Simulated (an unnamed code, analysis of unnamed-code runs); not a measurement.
# Where V_Al puts its levels in the gap of SrAl2S4 (Cccm)

Wanted: the transition levels of a vacancy in SrAl2S4 (Cccm), from a cell of 56 host atoms with 1 Al taken out.

Calculated with the unnamed code; place-levels on PBEsol runs: charge-transition levels and formation energies with image-charge correction and potential alignment at the atomic sites.

**1. Set-up**

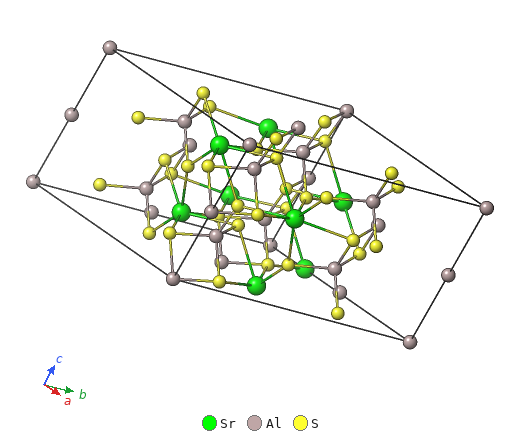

The starting structure, seen slightly off an axis (strontium green, aluminium light grey, sulfur yellow). Bonds to atoms that aren't drawn are left out. Some periodic images of atoms are drawn too.

The cell holds 55 atoms: 8 Sr, 15 Al and 32 S. Its edges and angles: a = 14.695 Å, b = 11.978 Å, c = 11.937 Å, α = 75.8°, β = 52.2°, γ = 52.0°. It derives from SrAl2S4 (space group Cccm). Nearest the centre at fractional (0.619, 0.381, 0.620): S30 at 2.25 Å, S47 at 2.27 Å, S53 at 2.27 Å, S27 at 2.29 Å, Al13 at 2.95 Å, Al14 at 2.98 Å, S25 at 3.71 Å, Sr4 at 3.76 Å.

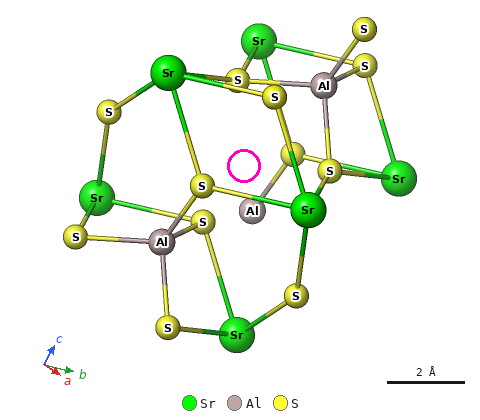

The atoms within 5 Å of the centre. A ring marks the centre wherever it is empty.

Screening for the image-charge correction: ε∞ = (5.15, 4.65, 4.64), ε0 = (9.32, 8.46, 7.92), from a response run on this crystal (DFPT, PBEsol) at that run's own cell.

The cell's shortest repeat is 11.8 Å.

**2. Charge states**

A transition level is the Fermi level at which two charge states cost the same, so each charge needs its own total energy, at its own relaxed structure.

Random displacements of about 0.05 Å break the site symmetry at the start, so that the relaxation can reach a distorted minimum if there is one. Forces are taken at the zone centre alone. The cell holds 1 electron more than the neutral one, with a uniform background that keeps it neutral on the whole.

The sampling was tested on the host first: at the k-points planned (1x1x1 Gamma-centred) its energy lies 0.005 eV an atom from the dense-mesh value, under the bound of 0.02 eV set for this test; that bounds the host's error, not the defect's.

One of the inputs; charge, spin and start change from state to state.

File qm1.relax_smeared/input.yaml:

```yaml
crystal:
  lattice:
    - [0.0, 10.36681709, 10.41477452]
    - [5.91708563, 0.0, 10.41477452]
    - [5.91708563, 10.36681709, 0.0]
  atoms:
    - { symbol: Sr, position: [0.375, 0.875, 0.125] }
    - { symbol: Sr, position: [0.375, 0.875, 0.625] }
    - { symbol: Sr, position: [0.875, 0.375, 0.125] }
    - { symbol: Sr, position: [0.875, 0.375, 0.625] }
[... 1 atom line left out ...]
    - { symbol: Sr, position: [0.125, 0.625, 0.875] }
    - { symbol: Sr, position: [0.625, 0.125, 0.375] }
    - { symbol: Sr, position: [0.625, 0.125, 0.875] }
[... 4 atom lines left out ...]
    - { symbol: Al, position: [0.38139061, 0.61860939, 0.88018632] }
    - { symbol: Al, position: [0.88139061, 0.11860939, 0.38018632] }
[... 9 atom lines left out ...]
    - { symbol: S, position: [0.32363615, 0.67636385, 0.09106717] }
    - { symbol: S, position: [0.32363615, 0.67636385, 0.59106717] }
[... 1 atom line left out ...]
    - { symbol: S, position: [0.82363615, 0.17636385, 0.59106717] }
[... 1 atom line left out ...]
    - { symbol: S, position: [0.17636385, 0.82363615, 0.90893283] }
    - { symbol: S, position: [0.67636385, 0.32363615, 0.40893283] }
    - { symbol: S, position: [0.67636385, 0.32363615, 0.90893283] }
[... 10 atom lines left out ...]
    - { symbol: S, position: [0.91743096, 0.41743096, 0.33256904] }
[... 1 atom line left out ...]
    - { symbol: S, position: [0.08256904, 0.08256904, 0.16743096] }
[... 2 atom lines left out ...]
    - { symbol: S, position: [0.58256904, 0.58256904, 0.66743096] }
[... 3 atom lines left out ...]
    - { symbol: S, position: [0.58256904, 0.08256904, 0.66743096] }
[... 1 atom line left out ...]
    - { symbol: S, position: [0.41743096, 0.41743096, 0.83256904] }
    - { symbol: S, position: [0.91743096, 0.91743096, 0.33256904] }
    - { symbol: S, position: [0.91743096, 0.91743096, 0.83256904] }
  host:
    repeats: [1, 1, 1]
    atoms:
      - { symbol: Sr, position: [0.375, 0.875, 0.125] }
      - { symbol: Sr, position: [0.375, 0.875, 0.625] }
      # ... 54 more atoms of the perfect host
total_charge: -1
basis:
  ecutwfc: 420
  xc_grid: 2
hamiltonian:
  xc: pbesol
kpoints:
  mp_grid: { grid: [1, 1, 1] }
scf:
  occupations: { method: fermi_dirac, width: 0.01 }
  max_iter: 60
output:
  forces: true
  charged_corrections:
    epsilon: [5.15, 4.65, 4.64]
    static_epsilon: [9.32, 8.46, 7.92]
    defect_position: [0.619155, 0.380845, 0.62021]
relax:
  f_tol: 0.01
  max_steps: 80
  random_displacement: { amplitude: 0.05, seed: 4402 }
checkpoint:
  write: "../qm1.relax_smeared.run"
  compress: false
  write_wavefunctions: true
  write_every: 100000
```

Run with:

```console
$ dft run input.yaml --threads 4 --pin off --max-ram 7536MiB --backend cpu --events-out ev --progress --plain --runs-dir out
```

The run of this state that the levels use, under PBEsol:

File qm1.point/input.yaml:

```yaml
crystal:
  checkpoint: "../qm1.relax_smeared.run"
  host: checkpoint
total_charge: -1
basis:
  ecutwfc: 420
  xc_grid: 2
hamiltonian:
  xc: pbesol
kpoints:
  mp_grid: { grid: [1, 1, 1] }
scf:
  occupations: { method: fermi_dirac, width: 0.01 }
  max_iter: 60
output:
  forces: true
  eigenvalues: true
  charged_corrections:
    epsilon: [5.15, 4.65, 4.64]
    static_epsilon: [9.32, 8.46, 7.92]
    defect_position: [0.619155, 0.380845, 0.62021]
  eigenstates: { localisation: true }
  populations: true
  band_densities: [{ bands: [v1, v1] }, { bands: [c1, c1] }]
  write_density: true
  write_potential: true
  volumetric_format: npy
  elf: true
checkpoint:
  read: "../qm1.relax_smeared.run"
  write: "../qm1.point.run"
  compress: false
  write_wavefunctions: false
  write_every: 100000
```

Relaxations under PBEsol at the zone centre alone; times on 4 threads of Arm Neoverse V1, shared host:

```csv
charge,moment (μB),occupations,outcome,steps,largest displacement against the far atoms (Å),time
−1,0,fermi-dirac,converged,13,0.28,2.2 min
−1,2,fermi-dirac,converged,5,0.15,80 s
0,1,fermi-dirac,converged,24,0.72,6 min
0,3,fermi-dirac,converged,11,0.31,2.4 min
```

Single points under PBEsol at the zone centre alone; times on 4 threads of Arm Neoverse V1, shared host:

```
charge  moment (μB)  occupations    outcome   time
    −1            0  fermi-dirac  converged  8.4 s
    −1            2  fermi-dirac  converged   18 s
     0            1  fermi-dirac  converged   16 s
     0            3  fermi-dirac  converged   18 s
```

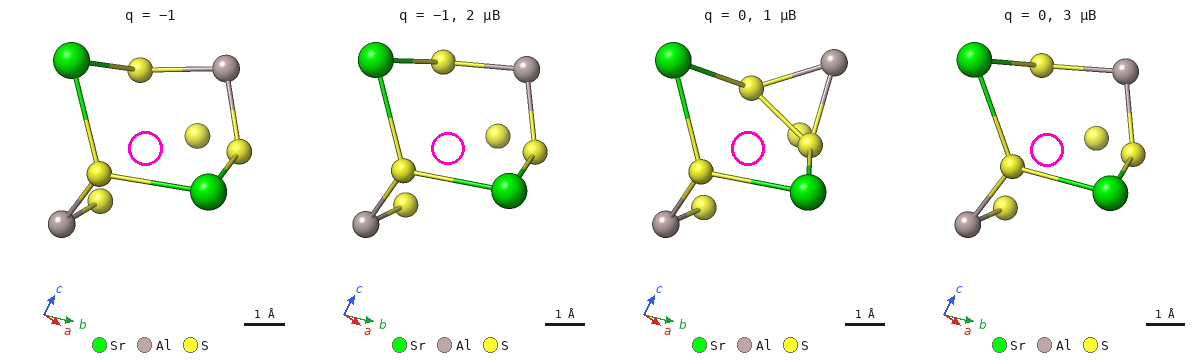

The structures near the centre after relaxation with PBEsol, by charge. A ring marks the centre wherever it is empty. Bonds to atoms that aren't drawn are left out.

Distances (Å) from the ideal centre to the nearest atoms after relaxation with PBEsol:

| charge | moment (μB) | 1. | 2. | 3. | 4. | 5. | 6. |
| --- | --- | --- | --- | --- | --- | --- | --- |
| −1 | 0 | S 2.08 | S 2.15 | S 2.42 | S 2.57 | Al 2.91 | Al 2.96 |
| −1 | 2 | S 2.21 | S 2.30 | S 2.31 | S 2.42 | Al 2.93 | Al 3.00 |
| 0 | 1 | S 1.60 | S 1.61 | S 2.28 | S 2.54 | Al 2.96 | Al 3.15 |
| 0 | 3 | S 1.99 | S 2.28 | S 2.29 | S 2.34 | Al 2.93 | Al 2.94 |

**3. Placing the levels, PBEsol**

A charged cell interacts with its images and the background, and its potential has another zero than the host's. place-levels removes the first by a point-charge model, screened by the static dielectric constant since the ions have relaxed around the charge, and the second by comparing potentials at atoms far from the defect.

The host is a run of the defect-free crystal in the same cutoffs, grids and k-points, so that basis and sampling errors cancel in part in the differences. Its band edges come from a run of the primitive cell that searches the zone for them. The host is run in a cell of 28 atoms on a matching mesh. Chemical potentials are energies per atom of Al (fcc), run with the same functional and cutoff.

File levels.point.yaml:

```yaml
host:
  run: host.point.run
  levels_from: { run: edges.point.run }
states: [qm1.point.run, qm1_M2.point.run, q0_M1.point.run, q0_M3.point.run]
geometry_from:
  qm1.point.run: qm1.relax_smeared.run
  qm1_M2.point.run: qm1_M2.relax_smeared.run
  q0_M1.point.run: q0_M1.relax_smeared.run
  q0_M3.point.run: q0_M3.relax_smeared.run
  host.point.run: host.relax.run
chemical_potentials:
  Al:
    energy: -524.553864
    dataset: <sha256 of the dataset>
epsilon: [5.15, 4.65, 4.64]
static_epsilon: [9.32, 8.46, 7.92]
vertical:
  - { from: qm1.point.run, to: qm1.point_neutral.run }
  - { from: qm1_M2.point.run, to: qm1_M2.point_neutral.run }
```

Run with:

```console
$ dft place-levels levels.point.yaml -- --threads 4 --pin off --max-ram 7536MiB
```

Numbers of over 12 decimals in the logs are rounded to 6 here.

The program printed:

```text
[... repeated set-up lines and file paths are left out, and long positions are rounded to six places ...]
(0/-1) 1.557 eV above the valence edge, 2.243 eV under the conduction edge
formation energy of charge 0: +5.721 eV with the Fermi level at the valence edge
formation energy of charge -1: +7.279 eV with the Fermi level at the valence edge
vertical -1 to 0: no energy, since no alignment is typed
  the change from vertical[0].from (qm1.point.run) to vertical[0].to (qm1.point_neutral.run): by its potential at epsilon [5.15, 4.65, 4.64] it stands at 0.646 0.360 0.637, with an rms radius of about 3.9 Å (2.3 2.7 1.7 Å across the planes of the cell's [...]
vertical -1 to 0: no energy, since no alignment is typed
  the change from vertical[1].from (qm1_M2.point.run) to vertical[1].to (qm1_M2.point_neutral.run): by its spins about the atoms it stands at 0.840 0.160 0.542, with an rms radius of about 0.6 Å (0.2 0.2 0.6 Å across the planes of the cell's vectors); [...]
  edges by pbesol of host.levels_from (edges.point.run), its mesh sampled to repeats of 31.24 Å (the valence edge +0.035 eV and the conduction edge -0.022 eV from those of the host's own run), gap 3.801 eV; the host is sampled to repeats of 11.83 Å
  the defect's cells are sampled to repeats of 11.83 Å, like sampling
  charge 0: +0.000 eV for its dipole among its images, +0.004 omitted
  charge -1: -64193.2370 eV with its correction of +0.383 eV, at epsilon [9.32, 8.46, 7.92], aligned at sites: -0.1599 eV, mean over 19 atomic sites at or beyond 5.92 Å from the host's site at [0.6187, 0.3813, 0.6198] by the defect at [0.6192, 0.3808, [...]
  charge 0: states[3] (q0_M3.point.run) stands 0.885 eV higher, with a moment of 3.00 μB against 1.00
  charge -1: states[0] (qm1.point.run) stands 0.235 eV higher, with a moment of 0.00 μB against 2.00
  states[0] (qm1.point.run): levels filled in part (TS 0.003 eV): its energy is of no whole electron's
  of states[2] (q0_M1.point.run): its only k-point is the zone centre, where a defect's energies can be off by tenths of an eV or more: see "From the zone centre to a mesh" in the quickstart; [...]
  of states[1] (qm1_M2.point.run): its only k-point is the zone centre, where a defect's energies can be off by tenths of an eV or more: see "From the zone centre to a mesh" in the quickstart; [...]
  of states[3] (q0_M3.point.run): its only k-point is the zone centre, where a defect's energies can be off by tenths of an eV or more: see "From the zone centre to a mesh" in the quickstart; [...]
  of states[0] (qm1.point.run): it parts from the run at its places by a charge that spreads by about 2.7 Å along one vector (1.6 Å or more is wide), by its potential at epsilon [5.15, 4.65, 4.64], taken for that of held ions (one typed too small widens it), [...]
  vertical[0].from (qm1.point.run): levels filled in part (TS 0.003 eV): its energy is of no whole electron's
  of vertical[0].from (qm1.point.run): its only k-point is the zone centre, where a defect's energies can be off by tenths of an eV or more: see "From the zone centre to a mesh" in the quickstart; [...]
  of vertical[0].to (qm1.point_neutral.run): its only k-point is the zone centre, where a defect's energies can be off by tenths of an eV or more: see "From the zone centre to a mesh" in the quickstart; [...]
  of vertical[1].from (qm1_M2.point.run): its only k-point is the zone centre, where a defect's energies can be off by tenths of an eV or more: see "From the zone centre to a mesh" in the quickstart; [...]
  of vertical[1].to (qm1_M2.point_neutral.run): its only k-point is the zone centre, where a defect's energies can be off by tenths of an eV or more: see "From the zone centre to a mesh" in the quickstart; [...]
```

Run time: 0.4 s. Hardware: 4 threads of Arm Neoverse V1, shared host.

Levels between the charges placed, in eV above the valence top:

```
        gap (eV)  (0/−1)
PBEsol      3.80    1.56
```

Corrections by state:

```csv
charge,moment (μB),image terms and alignment (eV),band filling (eV),ε used,"over the lowest of its charge, as the program ranks them, band filling apart (eV)"
0,1.0,0.000,-,-,0.000
−1,2.0,0.383,-,"principal values (7.92, 8.46, 9.32)",0.000
0,3.0,0.000,-,-,0.885
−1,0.0,0.381,-,"principal values (7.92, 8.46, 9.32)",0.235
```

The charged structures listed were also run neutral, and place-levels reads from each pair, by the potential or the spins, how wide the charge is by which they differ; that can be the carrier of either run.

| charge | rms radius (Å) | spread where it is widest against the cell (Å) | wide from (Å) | reading |
| --- | --- | --- | --- | --- |
| −1 | 0.6 | 0.56 | 1.60 | narrow |

The neutral runs of these pairs need not share the spin of the lowest neutral state, and very wide values only mean spread over the cell.

From the program's caveats on the states, each cut to its opening words:

- charge 0 (1 μB), −1 (2 μB), 0 (3 μB), −1: its only k-point is the zone centre, where a defect's energies can be off by tenths of an eV or more
- charge 0 (1 μB), −1: its displacements don't fall off away from the defect: farther atoms stand 0.026 Å off the host's places
- charge −1 (2 μB): its displacements don't fall off away from the defect: farther atoms stand 0.023 Å off the host's places
- charge 0 (3 μB): its displacements don't fall off away from the defect: farther atoms stand 0.015 Å off the host's places
- charge 0 (3 μB): flagged: stability check not made
- charge −1: it parts from the run at its places by a charge that spreads by about 2.7 Å along one vector (1.6 Å or more is wide), by its potential at epsilon [5.15, 4.65, [...]

Chemical potentials of the elements' reference phases, run alike. Formation energies (elemental references), with the Fermi level at the valence top and at the conduction bottom (gap 3.80 eV):

| charge | at valence top (eV) | at conduction bottom (eV) | correction included (eV) |
| --- | --- | --- | --- |
| 0 | 5.72 | 5.72 | 0.00 |
| −1 | 7.28 | 3.48 | 0.38 |

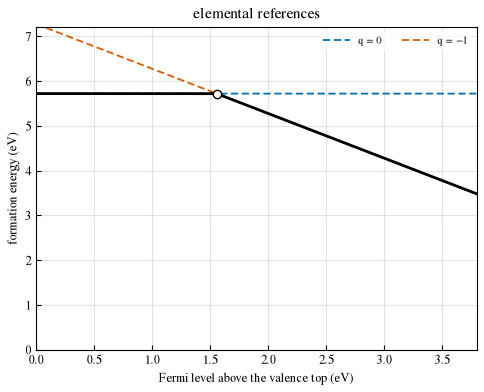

Formation energy against Fermi level; the thick line follows the lowest charge state and circles mark the transition levels.

The charge transition levels (eV, zero at the valence-band top of the host):

```csv
,conduction bottom,valence top
V_Al,3.80,0.00
```

```csv
,level,energy (eV)
V_Al,(0/−1),1.56
```

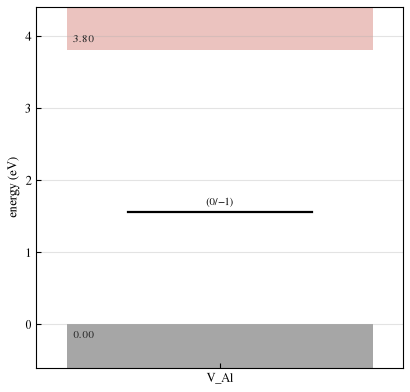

Charge transition levels. Shaded: valence and conduction bands.

**4. What came out**

| Quantity | Value |
| --- | --- |
| gap of the host | 3.80 eV (PBEsol) |
| level (0/minus 1) | 1.56 eV above the valence top |
| lowest of the charges placed, just above the valence top (0.02 eV) | 0 |
| lowest of the charges placed, just below the conduction bottom (0.02 eV) | −1 |
| lowest formation energy at mid-gap of the charges run, elemental references | 5.38 eV |

Of the charges placed (−1 and 0), the lowest changes at 1.56 eV (0/−1) above the valence top, in a gap of 3.80 eV. Charges above 0 and below −1 were not placed, so these runs say nothing of levels that involve them. States placed: 0 at 1 μB and 3 μB; −1 at 2 μB and 0 μB. Other spin states or structures, where not listed, weren't placed. Keep in mind: sampling at the zone centre alone can move energies of charged and open-shell states by tenths of an eV or more in cells of this size; PBEsol makes the gap too small and tends to spread out bound carriers.

[Logs are printed without paths, hosts, clocks, repeated set-up lines and the standing remarks that a program may print on its own settings, such as how far it seeks lower states.]

[Hosts, paths, dates, database ids (printed as entryN), source tags and the programs' standing remarks are cut or masked in the printed files.]

[Where a table of states has a column of steps, it counts the stored structures, which are thinned; the runs took as many ionic steps or more.]

[A defect's name tells the site on which it was built; relaxed atoms can leave that site.]

[For some hosts the program warned that the k-mesh of the response run may be too coarse for force constants and the static dielectric constant; such warnings are not shown here.]
